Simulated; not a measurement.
## GdCu: single-point calculation

The run: single-point calculation of GdCu (2 atoms in the cell). Method and program: DFT PBE, scalar-relativistic, plane waves, PAW; levels and slopes on a dense k mesh at the converged density, spin-polarised.

The structure derives from an entry of the Crystallography Open Database. Figures and captions count atoms from 1; the log counts them from 0 in places.

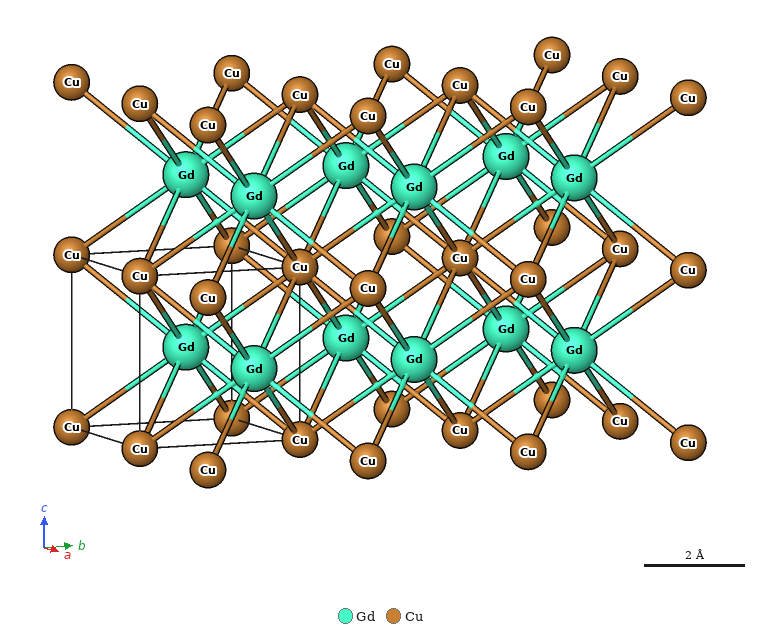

**Figure 1.** The structure as given in the input (ball-and-stick view of the cell of the calculation, repeated 2 × 3 × 2, seen slightly off an axis).

The input:
```yaml
crystal:
  lattice:
    - [3.502, 0.0, 0.0]
    - [0.0, 3.502, 0.0]
    - [0.0, 0.0, 3.502]
  atoms:
    - { symbol: Gd, position: [0.5, 0.5, 0.5], spin: 7.0 }
    - { symbol: Cu, position: [0.0, 0.0, 0.0] }
basis:
  ecutwfc: 420
kpoints:
  mp_grid: { grid: [12, 12, 12] }
hamiltonian:
  xc: pbe
scf:
  occupations: { method: gaussian, width: 0.05 }
output:
  forces: true
  eigenvalues: true
  eigenstates:
    nscf_kmesh: { grid: [34, 34, 34] }
    top_band: c6
    de_dk: true
    localisation: true
  stress: true
  populations: true
checkpoint:
  write: ck
  compress: false
  write_wavefunctions: false
  write_every: 100000
magnetization:
  spin_polarized: true
```

Machine: 1 thread of AMD EPYC (Zen 5), 16 GiB of memory available, shared host.

Run as:
```bash
dft run input.yaml --threads 1 --pin off --max-ram 3072MiB --backend cpu --events-out ev --progress --plain --runs-dir out
```

Output:
```
Gd: projections on atomic orbitals take those of the free atom [Kr 4d10] 4f7 5s2 5p6 5d1 6s2, of charge +0.00 (hamiltonian.pseudopotentials.projection_atoms); the dataset's partial waves leave at most 2.5e-4 of an orbital's norm unspanned inside its sphere
Engine: dft, x86_64-unknown-linux-gnu
Pseudopotentials: kind: paw
Pseudopotential: Gd, paw, valence charge 18, recommended cutoff 420 eV (normal), Gd.paw
Pseudopotential: Cu, paw, valence charge 19, recommended cutoff 420 eV (normal), Cu.paw
Functional definition: PBE
  parameter kappa = 0.804
  parameter beta = 0.06672455060314922
  exchange = pbe_x(kappa = kappa, mu = beta*pi^2/3)
  correlation = pbe_c(beta = beta)
Crystal: 2 atoms, lattice volume = 42.949 Å³
Basis set: ecut = 420 eV, 847 PW (Γ), exchange–correlation on 48×48×48 points (8 copies of the dense FFT grid, shifted against one another)
Bands: 27, of which v1, the nominal top of the filled ones, is band 19 counted from 1 (18 counted from 0)
Symmetry: 48 space group operations
Space group: Pm-3m (ITA 221), of the structure as read, at distance tolerance 3.5e-5 Å
Magnetic group: BNS 221.92 (UNI 1594), of the structure as read, at distance tolerance 3.5e-5 Å
k-points: 84 of 1728
Non-local potential: Gd, projectors of the file, l = 0: 3, l = 1: 2, l = 2: 2, l = 3: 3
Non-local potential: Cu, projectors of the file, l = 0: 3, l = 1: 2, l = 2: 3, l = 3: 1
PAW form: soft (Blöchl's): semilocal exchange-correlation on the pseudo side does not see the compensation charge
PAW one-centre angular grid: Gd, 590 points (default); XC on 64 Gauss nodes
PAW one-centre angular grid: Cu, 590 points (default); XC on 64 Gauss nodes
Initial density: superposition of atomic densities (chi_scale 0.1, normalization cell)
Starting moments: Σ|m| = 7 μB on 1 of 2 sites
Initial wavefunctions: pseudopotential atomic-orbital guess
Functional: x = pbe(κ = 0.804, μ = 0.2195149727645171), c = pbe(β = 0.06672455060314922)
SCF iter   1: F=—  HF=-15959.623986 eV  |F-HF|=—  |Δ(HF+E_count)|=         —  Δρ=1.40e-1 (↑1.36e-1 ↓1.40e-1)  dr2=2.40e1  dr2_m=7.70e-2  M=7.081 μB ∫|m|=7.089 μB  β_m=0.30  ethr=3.10e-3  ⟨swp⟩=5.1  Hψ=15933  notcnv=0
Mixer restart at iter 1: flushing history
preconditioner: auto → Kerker (q_TF=auto, 2.661 Å⁻¹)  [metal: Δε(μ)=0.011 eV  Ē_g=8.930 eV  σ=0.050 eV  W_gap=0.12  n_scr=18 (ndim 8)  ℏωp=29.4 eV  f_vac=0.000  D(μ)=2.50/eV (n_scr^D=26)]
spin=Collinear: Kerker preconditioning applied to the charge; magnetization (m = ρ↑ − ρ↓) channel mixes plain (no charge-response kernel on spin).
SCF iter   2: F=—  HF=-15958.744695 eV  |F-HF|=—  |Δ(HF+E_count)|=   8.79e-1  Δρ=5.94e-2 (↑5.39e-2 ↓5.94e-2)  dr2=2.92e0  dr2_m=8.07e-2  M=7.010 μB ∫|m|=7.017 μB  β_m=0.26  ethr=3.10e-3  ⟨swp⟩=3.1  Hψ=12750  notcnv=0  defer=210
SCF iter   3: F=—  HF=-15957.808278 eV  |F-HF|=—  |Δ(HF+E_count)|=   9.36e-1  Δρ=2.29e-2 (↑1.05e-2 ↓2.29e-2)  dr2=2.67e-1  dr2_m=6.33e-2  M=7.003 μB ∫|m|=7.014 μB  β_m=0.48  ethr=3.10e-3  ⟨swp⟩=2.6  Hψ=10201  notcnv=0  defer=222
SCF iter   4: F=—  HF=-15957.834552 eV  |F-HF|=—  |Δ(HF+E_count)|=   2.63e-2  Δρ=1.81e-2 (↑1.40e-2 ↓1.81e-2)  dr2=2.95e-1  dr2_m=2.08e-2  M=7.030 μB ∫|m|=7.045 μB  β_m=0.73  ethr=7.23e-4  ⟨swp⟩=3.5  Hψ=11108  notcnv=0  defer=229
SCF iter   5: F=—  HF=-15957.830726 eV  |F-HF|=—  |Δ(HF+E_count)|=         —  Δρ=9.58e-3 (↑9.58e-3 ↓8.62e-3)  dr2=1.08e-1  dr2_m=3.31e-4  M=7.101 μB ∫|m|=7.112 μB  β_m=0.73  ethr=7.23e-4  ⟨swp⟩=2.4  Hψ=8193  notcnv=0  defer=229
Mixer restart at iter 5: flushing history
SCF iter   6: F=—  HF=-15957.857244 eV  |F-HF|=—  |Δ(HF+E_count)|=   2.65e-2  Δρ=9.54e-3 (↑9.54e-3 ↓9.35e-3)  dr2=7.71e-2  dr2_m=3.47e-5  M=7.106 μB ∫|m|=7.118 μB  β_m=0.46  ethr=2.91e-4  ⟨swp⟩=2.9  Hψ=10849  notcnv=0  defer=225
SCF iter   7: F=—  HF=-15957.823857 eV  |F-HF|=—  |Δ(HF+E_count)|=   3.34e-2  Δρ=1.58e-3 (↑1.58e-3 ↓1.54e-3)  dr2=4.51e-3  dr2_m=3.64e-5  M=7.109 μB ∫|m|=7.119 μB  β_m=0.58  ethr=2.08e-4  ⟨swp⟩=2.2  Hψ=8324  notcnv=0  defer=222
SCF iter   8: F=—  HF=-15957.823044 eV  |F-HF|=—  |Δ(HF+E_count)|=   8.13e-4  Δρ=7.44e-4 (↑7.08e-4 ↓7.44e-4)  dr2=2.87e-4  dr2_m=3.53e-5  M=7.114 μB ∫|m|=7.124 μB  β_m=0.54  ethr=1.22e-5  ⟨swp⟩=2.1  Hψ=7587  notcnv=0  defer=221
SCF iter   9: F=—  HF=-15957.823105 eV  |F-HF|=—  |Δ(HF+E_count)|=   6.05e-5  Δρ=6.65e-4 (↑5.67e-4 ↓6.65e-4)  dr2=2.53e-4  dr2_m=1.36e-5  M=7.115 μB ∫|m|=7.125 μB  β_m=0.77  ethr=7.76e-7  ⟨swp⟩=2.0  Hψ=7615  notcnv=0  defer=221
SCF iter  10: F=—  HF=-15957.823456 eV  |F-HF|=—  |Δ(HF+E_count)|=   3.51e-4  Δρ=1.98e-4 (↑9.72e-5 ↓1.98e-4)  dr2=1.25e-5  dr2_m=4.04e-6  M=7.114 μB ∫|m|=7.124 μB  β_m=0.89  ethr=6.84e-7  ⟨swp⟩=2.0  Hψ=7624  notcnv=0  defer=221
SCF iter  11: F=—  HF=-15957.823543 eV  |F-HF|=—  |Δ(HF+E_count)|=   8.74e-5  Δρ=8.99e-5 (↑6.30e-5 ↓8.99e-5)  dr2=4.20e-6  dr2_m=8.43e-7  M=7.113 μB ∫|m|=7.123 μB  β_m=0.94  ethr=3.37e-8  ⟨swp⟩=2.0  Hψ=7011  notcnv=0  defer=221
SCF iter  12: F=—  HF=-15957.823544 eV  |F-HF|=—  |Δ(HF+E_count)|=   4.40e-7  Δρ=1.45e-5 (↑9.24e-6 ↓1.45e-5)  dr2=2.19e-7  dr2_m=1.87e-8  M=7.112 μB ∫|m|=7.123 μB  β_m=0.97  ethr=1.14e-8  ⟨swp⟩=2.0  Hψ=6968  notcnv=0  defer=221
SCF iter  13: F=—  HF=-15957.823544 eV  |F-HF|=—  |Δ(HF+E_count)|=   4.28e-8  Δρ=3.52e-6 (↑3.52e-6 ↓2.48e-6)  dr2=1.26e-8  dr2_m=4.31e-10  M=7.112 μB ∫|m|=7.122 μB  β_m=0.99  ethr=5.91e-10  ⟨swp⟩=2.1  Hψ=7054  notcnv=0  defer=221
SCF iter  14: F=—  HF=-15957.823544 eV  |F-HF|=—  |Δ(HF+E_count)|=  2.64e-10  Δρ=1.33e-6 (↑8.34e-7 ↓1.33e-6)  dr2=1.27e-9  dr2_m=1.65e-10  M=7.112 μB ∫|m|=7.122 μB  β_m=0.99  ethr=3.41e-11  ⟨swp⟩=2.2  Hψ=7157  notcnv=0  defer=221
SCF iter  15: F=—  HF=-15957.823544 eV  |F-HF|=—  |Δ(HF+E_count)|=   1.56e-9  Δρ=5.00e-7 (↑5.00e-7 ↓3.97e-7)  dr2=2.38e-10  dr2_m=3.63e-12  M=7.112 μB ∫|m|=7.122 μB  β_m=0.94  ethr=3.44e-12  ⟨swp⟩=2.0  Hψ=7083  notcnv=0  defer=221
SCF iter  16: F=—  HF=-15957.823544 eV  |F-HF|=—  |Δ(HF+E_count)|=  2.36e-11  Δρ=1.53e-7 (↑8.21e-8 ↓1.53e-7)  dr2=2.01e-11  dr2_m=5.95e-13  M=7.112 μB ∫|m|=7.122 μB  β_m=0.97  ethr=1.00e-12  ⟨swp⟩=2.7  Hψ=7551  notcnv=0  defer=221
SCF iter  17: F=—  HF=-15957.823544 eV  |F-HF|=—  |Δ(HF+E_count)|=  5.46e-12  Δρ=5.87e-8 (↑5.87e-8 ↓4.81e-8)  dr2=3.21e-12  dr2_m=3.13e-14  M=7.112 μB ∫|m|=7.122 μB  β_m=0.98  ethr=1.00e-12  ⟨swp⟩=1.0  Hψ=4536  notcnv=0  defer=221
SCF iter  18: F=-15957.823544 eV  HF=-15957.823544 eV  |F-HF|=0.00e0  |Δ(HF+E_count)|=  3.64e-12  Δρ=4.57e-8 (↑4.23e-8 ↓4.57e-8)  dr2=2.50e-12  dr2_m=3.34e-14  M=7.112 μB ∫|m|=7.122 μB  ethr=1.00e-12  ⟨swp⟩=8.5  Hψ=20555  notcnv=0
SCF 1 converged in 18 iterations: F = -15957.823544 eV  dr2 = 2.50e-12
  greatest PAW one-centre occupation: 1.000 electrons in one spin orbital (limit 2), on the Cu atom at site 1 (counted from 0), in its partial waves of l = 0
```

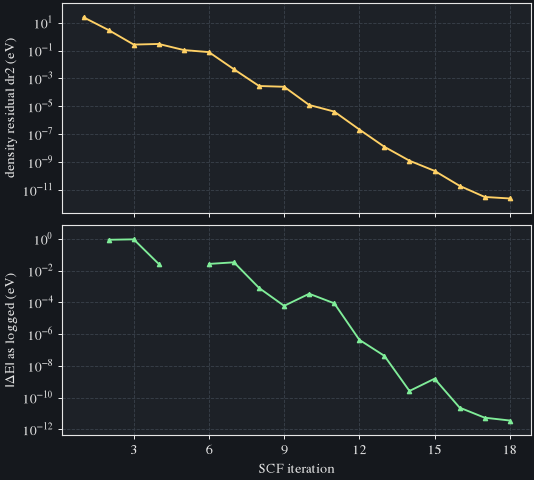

**Figure 2.** Convergence of the self-consistent field: density residual dr2 and size of the energy change against the SCF iteration. The residual falls almost steadily, with no more than small rises.

```
NSCF: frozen V_eff on 1140 k-points
SCF converged after 18 iterations
Magnetization: 7.1119 μB (22.0559 up, 14.9441 down)
Absolute magnetization: 7.1253 μB (∫|ρ↑−ρ↓|, with the PAW one-centre terms)
Spin contamination: 0.0132 ħ² per cell (⟨S²⟩ above its minimum at these occupations)
Per-site moments (μB) at R_I (Å): [(6.965795404831756, 1.2510386476719053), (0.008511211046373241, 1.2510386476719053)]
Free energy (F): -15957.823544 eV
Harris-Foulkes:  -15957.823544 eV  (|F-HF|=0.00e0)
Internal energy: -15957.821095 eV  (E = F + TS)
E sigma→0 (E₀):  -15957.822320 eV
Entropy (-TS):   -0.002449 eV (-1.224 meV/atom)
Fermi energy:    14.153258 eV
--- Per-component energies (eV) ---
  E_band       = -408.732634
  E_kinetic    = 702.063617
  E_local      = -6693.946456  (includes V_loc(G=0)·N_el)
  E_nonlocal   = 677.832278
  E_hartree    = 2913.399943
  E_xc         = -322.373817
  E_vxc        = -367.856935  (∫ρ·V_xc dr)
  E_paw        = -8111.300769  (= ΣΔE_a)
  E_vpaw       = -553.625230  (= ΣTr[D̂ρ^β])
  E_aug_tail   = 0.000307  (compensation charges beyond the density's cutoff)
  E_ewald      = -5123.496199
  E_smearing   = -0.002449  (= −TS)
  E_closure    = 0.000000  (closes the sum)
  Σ components = -15957.823544   (vs F -15957.823544, Δ=0.00e0)
--- Forces (eV/Å), atoms counted from 1 ---
  atom   1  Gd     0.00000000    -0.00000000     0.00000000
  atom   2  Cu    -0.00000000     0.00000000     0.00000000
  max |Σ_I F_I| component: 3.37e-29 eV/Å
--- Stress (GPa, compression-positive) ---
        0.608995       0.000000       0.000000
       -0.000000       0.608995       0.000000
        0.000000       0.000000       0.608995
  P = ⅓ Tr σ = 0.6090 GPa (6.090 kbar)
--- Band table (eV; the first three rows and the last of 168) ---
  k-point 0 ↑: bands = ["-98.6257", "-55.9879", "-55.9879", "-55.9879", "-30.9643", "-8.1762", "-8.1762", "-8.1762", "7.6409", "9.6158", "9.6158", "9.6158", "9.6220", "9.6220", "9.6220", "9.6647", "10.5413", "10.5413", "11.3106", "11.3106", "11.3106", "14.3152", "14.3152", "18.9161", "18.9161", "18.9161", "20.3678"]
  k-point 1 ↑: bands = ["-98.6257", "-55.9879", "-55.9879", "-55.9879", "-30.9622", "-8.2130", "-8.1732", "-8.1732", "7.7618", "9.6053", "9.6134", "9.6162", "9.6162", "9.6242", "9.6242", "9.6603", "10.5781", "10.5834", "11.3110", "11.3110", "11.3205", "14.3059", "14.3449", "18.3639", "18.3639", "18.9157", "19.9593"]
  k-point 2 ↑: bands = ["-98.6257", "-55.9881", "-55.9879", "-55.9879", "-30.9565", "-8.3119", "-8.1649", "-8.1649", "8.1109", "9.5796", "9.5932", "9.6125", "9.6125", "9.6350", "9.6350", "9.6486", "10.6774", "10.6923", "11.3126", "11.3126", "11.3475", "14.2788", "14.3518", "17.5162", "17.5162", "18.9144", "19.2414"]
  k-point 83 ↓: bands = ["-98.6185", "-55.9822", "-55.9822", "-55.9822", "-27.7882", "-6.3548", "-6.3548", "-6.3548", "11.1737", "11.1737", "11.1737", "11.6081", "11.6081", "12.6571", "12.6571", "12.6571", "13.9982", "14.7664", "14.7664", "14.7664", "14.8835", "14.8835", "14.8835", "16.6276", "21.7604", "21.7604", "21.7604"]
--- Löwdin populations: 2 sites ---
  site symbol       q [e]    m [muB]
     0     Gd     18.2186     7.1266
     1     Cu     18.6236    -0.0137
  spilling = 0.004264 (of n_electrons = 37.000000)
--- Fermi surface from the table of eigenstates, both spin states counted (twice the sheets' area in a run without spin) ---
  How far the three rows differ hints at the mesh's error and does not bound it.
  reading                E - E_F (eV)   area (Å⁻²)  resistivity times mean free path along x, y, z (Ω·m²), under one mean free path over the surface
  by tetrahedra               -0.0019       26.673  1.1461e-15  1.1461e-15  1.1461e-15
  by the states' slopes        0.0022       26.861  1.1381e-15  1.1381e-15  1.1381e-15
  on every second point       -0.0113       26.229  1.1656e-15  1.1656e-15  1.1656e-15
```

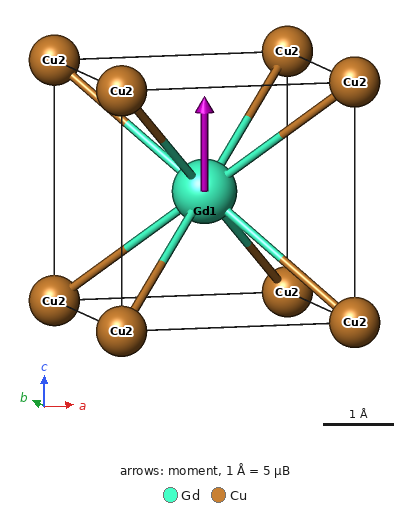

**Figure 3.** Magnetic moments of the sites as pink arrows (ball-and-stick view of the cell of the calculation, seen slightly off an axis; atoms are numbered from 1 in the order of the input); small moments hardly show. The run is collinear, so the axis drawn is arbitrary. Site moments: Gd1 (6.97 μB). They are counted near the atoms and needn't add up to the moment of the cell.

Summary:

- outcome: converged
- space group (tolerance 0.01 Å): Pm-3m (221)
- electrons treated: 37
- free energy: −15957.8235 eV
- Fermi energy: 14.153 eV
- net moment of the cell: 7.11 μB
- integrated absolute moment: 7.13 μB
- pressure: 0.61 GPa
- largest force (length of the vector): under 0.001 eV/Å
- wall time: 39 s
- peak memory: 1.3 GiB
